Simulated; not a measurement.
# Charge state 0 of V_F-Lu_Mg in MgF2 (P4_2/mnm), part 2 of 2

Wanted: the geometry of V_F-Lu_Mg at charge 0 in MgF2 (P4_2/mnm), and the states that it brings. We take a cell of 72 host atoms with 1 site emptied and Lu put on another atom's site.

Plane-wave PAW DFT, PBEsol; relaxation and single points of a defect supercell.

So far: Starting point; Relaxation, PBEsol.

## (3) Single point on the relaxed structure

Level of this step: plane-wave PAW DFT, PBEsol; single point of a neutral defect supercell on the structure relaxed with PBEsol; PAW set soft_1.

Defect states can disperse in a cell of this size, so the energy is taken again at a 2×2×2 shifted mesh, on the relaxed structure. This run also reports how far each state near the gap is spread.

The sampling is now a 2×2×2 shifted mesh.

q0.point/input.yaml

```yaml
crystal:
  checkpoint: "../q0.relax.run"
  host: checkpoint
basis:
  ecutwfc: 420
  xc_grid: 2
hamiltonian:
  xc: pbesol
  pseudopotentials: { kind: paw, paw: { folder: soft_1 }, xc_functional: pbe }
kpoints:
  mp_grid: { grid: [2, 2, 2], shift: [0.5, 0.5, 0.5] }
scf:
  occupations: { method: fermi_dirac, width: 0.01 }
  max_iter: 80
output:
  forces: true
  eigenvalues: true
  charged_corrections:
    epsilon: [2.03, 2.03, 2.06]
    static_epsilon: [5.73, 5.73, 4.84]
    defect_position: [0.325866, 0.674134, 0.5]
  eigenstates: { localisation: true }
  populations: true
  band_densities: [{ bands: [v1, v1] }, { bands: [c1, c1] }]
  write_density: true
  write_potential: true
  volumetric_format: npy
checkpoint:
  read: "../q0.relax.run"
  write: "../q0.point.run"
  compress: false
  write_wavefunctions: false
  write_every: 100000
```

Command:

```console
> dft run input.yaml --threads 4 --pin off --max-ram 15073MiB --backend cpu --events-out ev --progress --plain --runs-dir out
```

Numbers of over 12 decimals in the logs are rounded to 6 here.

Output:

```text
[...]
crystal.checkpoint: the structure is that of <dir>, a `relax` run, at its step 6: its result, under pbesol at a charge of 0 e; 71 atoms read, 0 with a starting moment; crystal.structure_sha256 for this input is
Lu: projections on atomic orbitals take those of the free atom [Kr 4d10] 4f14 5s2 5p6 5d1 6s2, of charge +0.00 (hamiltonian.pseudopotentials.projection_atoms); the dataset's partial waves leave at most 4.6e-5 of an orbital's norm unspanned inside its sphere
[...]
Crystal: 71 atoms, lattice volume = 791.292 Å³
Basis set: ecut = 420 eV, 15483 PW (Γ), exchange–correlation on 128×128×128 points (8 copies of the dense FFT grid, shifted against one another)
Bands: 363, of which v1, the nominal top of the filled ones, is band 292 counted from 1 (291 counted from 0)
Symmetry: 1 space group operations
[...]
k-points: 4 of 8 (time reversal used)
[...]
Stability of the state it starts from, as read at its close in the unpolarized treatment: not read negative (Ritz values of 1 − χ₀K, real part plus size of imaginary part, from 0.96 to 1.2, by its mixing steps under no symmetry)
[...]
iter 1 solved again at ethr=2.26e-8 eV; its pass at ethr=3.10e-3 eV (dr2=1.32e-4 eV) is discarded
[...]
SCF iter   4: F=-96326.148710 eV  HF=-96326.148710 eV  |F-HF|=3.76e-8  |Δ(HF+E_count)|=   1.77e-7  Δρ=2.83e-6  dr2=7.31e-8  ethr=1.71e-11  ⟨swp⟩=9.0  Hψ=10664  notcnv=0
SCF 1 converged in 4 iterations: F = -96326.148710 eV  dr2 = 7.31e-8
[...]
SCF converged after 4 iterations
Free energy (F): -96326.148710 eV
[...]
Internal energy: -96326.148710 eV  (E = F + TS)
E sigma→0 (E₀):  -96326.148710 eV
Fermi energy:    8.912260 eV
[...]
--- Forces (eV/Å), atoms counted from 1 ---
  atom   1  Mg    -0.00059466     0.00123278     0.00076851
  atom   2  Mg     0.00071478    -0.00038171     0.00029349
  [... 19 atoms left out ...]
  atom  22  F      0.00106302    -0.00198881    -0.00295265
  [... 2 atoms left out ...]
  atom  25  Lu     0.00123410    -0.00284253    -0.00377630
  [... 1 atom left out ...]
  atom  27  F     -0.00106637     0.00176686    -0.00153543
  atom  28  F     -0.00454038     0.00305610    -0.00198299
  atom  29  F     -0.00414633     0.00491784     0.00004023
  [... 2 atoms left out ...]
  atom  32  F     -0.00130372     0.00486507     0.00452219
  atom  33  F      0.00189711    -0.00128259     0.00246707
  atom  34  F     -0.00201949     0.00327705     0.00167322
  [... 26 atoms left out ...]
  atom  61  Mg    -0.00208979     0.00203348     0.00366490
  [... 5 atoms left out ...]
  atom  67  Mg    -0.00232748     0.00350760    -0.00411079
  [... 4 atoms left out ...]
  max |Σ_I F_I| component: 1.85e-5 eV/Å
--- Band table (eV) ---
[...]
[... further k-points left out ...]
--- Löwdin populations: 71 sites ---
  site symbol       q [e]
     0     Mg      8.3451
     1     Mg      8.3451
  [... 19 atoms left out ...]
    21      F      7.7730
  [... 2 atoms left out ...]
    24     Lu     24.2618
  [... 1 atom left out ...]
    26      F      7.6046
    27      F      7.6045
    28      F      7.6829
  [... 2 atoms left out ...]
    31      F      7.6044
    32      F      7.7730
    33      F      7.6045
  [... 26 atoms left out ...]
    60     Mg      8.5791
  [... 5 atoms left out ...]
    66     Mg      8.5791
  [... 4 atoms left out ...]
  spilling = 0.004507 (of n_electrons = 584.000000)
--- Band densities, each state counted as filled ---
  window                                       electrons  max residual (eV)  cut levels
  bands: [v1, v1]                               2.000000             1.9e-9           0
  bands: [c1, c1]                               2.000000             7.0e-5           0
```

Elapsed: 81 s, on 4 threads of Arm Neoverse V2, shared host; peak memory 5 GiB; 5.3 min of CPU time.

The column dr2 measures how far the density is from self-consistency, as an energy; F and HF (Harris–Foulkes) agree once it is small.

Under PBEsol at a 2×2×2 shifted mesh the largest force component on this structure is 0.01 eV/Å.

States next to the filling edge at the first k-point, on the run's own zero (eigenstates.tsv). The participation number counts the atoms that a state is spread over, of 71; bands count from 0.

| spin | band | energy (eV) | occupation | participation | largest share on | share |
| --- | --- | --- | --- | --- | --- | --- |
| both | 286 | 2.274 | 2.00 | 2.9 | Lu25 | 0.58 |
| both | 287 | 2.331 | 2.00 | 1.4 | Lu25 | 0.83 |
| both | 288 | 2.336 | 2.00 | 1.5 | Lu25 | 0.83 |
| both | 289 | 2.408 | 2.00 | 32.3 | F41 | 0.07 |
| both | 290 | 2.453 | 2.00 | 1.6 | Lu25 | 0.80 |
| both | 291 | 7.774 | 2.00 | 6.7 | Lu25 | 0.26 |
| both | 292 | 10.044 | 0.00 | 14.7 | Lu25 | 0.23 |
| both | 293 | 10.199 | 0.00 | 7.0 | Lu25 | 0.35 |
| both | 294 | 10.506 | 0.00 | 4.5 | Lu25 | 0.46 |
| both | 295 | 10.658 | 0.00 | 4.0 | Lu25 | 0.48 |
| both | 296 | 11.174 | 0.00 | 47.0 | Lu25 | 0.08 |

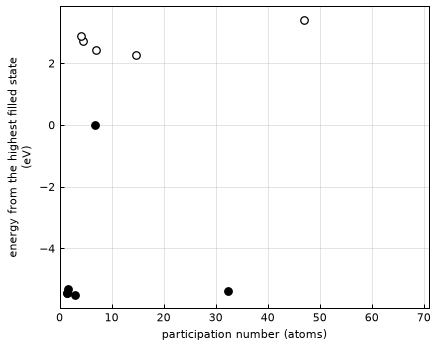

States next to the filling edge at the first k-point: energy against spread. Filled marks are occupied, open marks empty.

Under PBEsol at the first k-point of a 2×2×2 shifted mesh, the highest filled state is spread over 7 of 71 atoms, and the lowest empty one, 2.27 eV above it, is spread over 15 of 71 atoms.

Löwdin populations of the atoms near the centre, and their excess over far atoms of the same element, which can also hold differences between inequivalent host sites (the log counts sites from 0):

| atom | distance from the centre (Å) | electrons | excess |
| --- | --- | --- | --- |
| Lu25 | 0.72 | 24.262 | - |
| F32 | 2.34 | 7.604 | -0.172 |
| F27 | 2.35 | 7.605 | -0.172 |
| F34 | 2.35 | 7.604 | -0.172 |
| F28 | 2.35 | 7.605 | -0.172 |
| Mg67 | 2.68 | 8.579 | 0.234 |
| Mg61 | 2.68 | 8.579 | 0.234 |
| F29 | 3.01 | 7.683 | -0.094 |

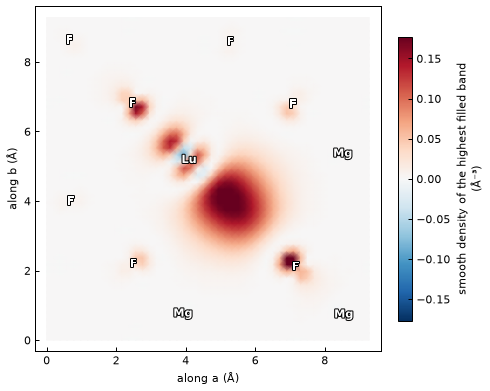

Smooth density of the highest filled band in the ab plane at fractional z = 0.500, through the centre, with atoms of Mg and F and Lu within 0.45 Å of it.

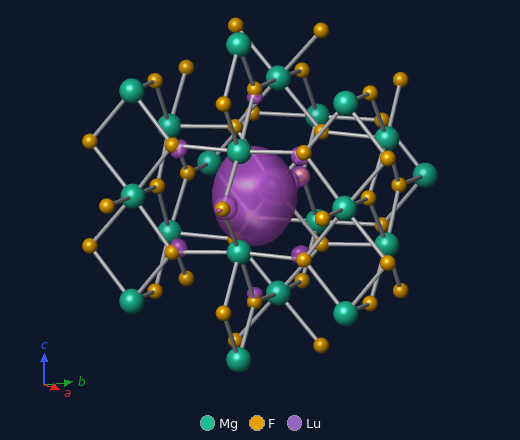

Surfaces of smooth density of the highest filled band = ±0.058 Å⁻³, which hold about 50 % of the integral of its size. The two colours are the two signs. Atoms within 5.5 Å of the centre are drawn.

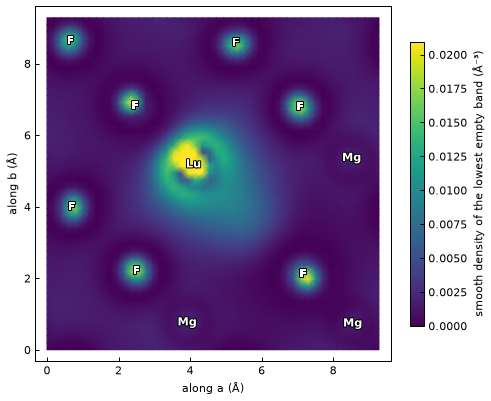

Smooth density of the lowest empty band in the ab plane at fractional z = 0.500, through the centre, with atoms of Mg and F and Lu within 0.45 Å of it.

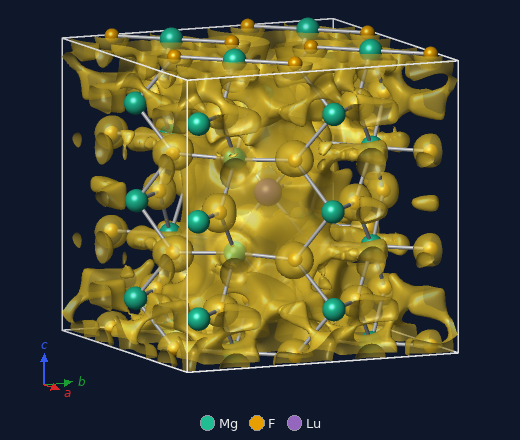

Surface of smooth density of the lowest empty band = 0.0017 Å⁻³, which holds about 70 % of the integral of its size.

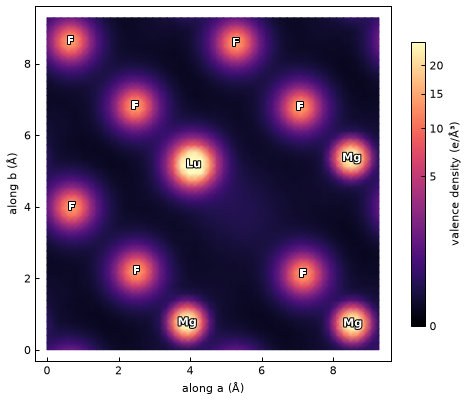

Valence density in the ab plane at fractional z = 0.500, through the centre, with atoms of Mg and F and Lu within 0.45 Å of it. It is the smooth field of the valence electrons, not physical close to the nuclei. The colour scale is stretched toward low values.

From the caveats of place-levels on the PBEsol run of this state at a 2×2×2 shifted mesh, each cut to its opening words:

- charge 0: its alignment with the host at atomic sites is doubtful: the mean over the far sites moves by +0.0563 eV from their farther parts to their nearer, more than [...]
- charge 0: its displacements don't fall off away from the defect: farther atoms stand 0.021 Å off the host's places

## (4) Outcome

| Property | Result |
| --- | --- |
| charge | 0 |
| total moment | none, the run has no spin polarisation |
| energy gained in the first finished relaxation of this state as set up | 2.11 eV, from the randomly displaced start |
| largest displacement from the ideal sites | 0.28 Å |
| atoms nearest to the centre | Lu 0.72, F 2.34, F 2.35, F 2.35, F 2.35, Mg 2.68, Mg 2.68 Å |
| highest filled state at the first k-point | spread over 7 of 71 atoms |
| lowest empty state at the first k-point | 2.27 eV above it, spread over 15 of 71 atoms |

**Reading.** At charge 0 the cell relaxes by 2.11 eV from its start (a figure that depends in part on that start) in its first finished relaxation; after the last one (PBEsol) atoms stand up to 0.28 Å from the ideal sites; at the first k-point the highest filled state is spread over 7 of 71 atoms and the lowest empty one lies 2.27 eV above it. place-levels (PBEsol) holds charge 0 at 0 μB (lowest) and 2 μB (1.55 eV over the lowest), and puts (+1/0) at 5.19 eV and (0/−1) at 6.95 eV (with band filling) above the valence top, with a gap of 6.89 eV. The energy fell by 2.108 eV from the randomly displaced start; against the sites as typed, Lu25 ends farthest off, by 0.28 Å, once the mean shift is taken out. Keep in mind: PBEsol makes the gap too small and tends to spread out bound carriers; spin–orbit coupling, which can matter with heavy atoms, is left out.

[Logs are printed without paths, hosts, clocks, repeated set-up lines and the standing remarks that a program may print on its own settings, such as how far it seeks lower states.]

[Hosts, paths, dates, database ids (printed as entryN), source tags and the programs' standing remarks are cut or masked in the printed files.]

[A defect's name tells the site on which it was built; relaxed atoms can leave that site.]

[For some hosts the program warned that the k-mesh of the response run may be too coarse for force constants and the static dielectric constant; such warnings are not shown here.]
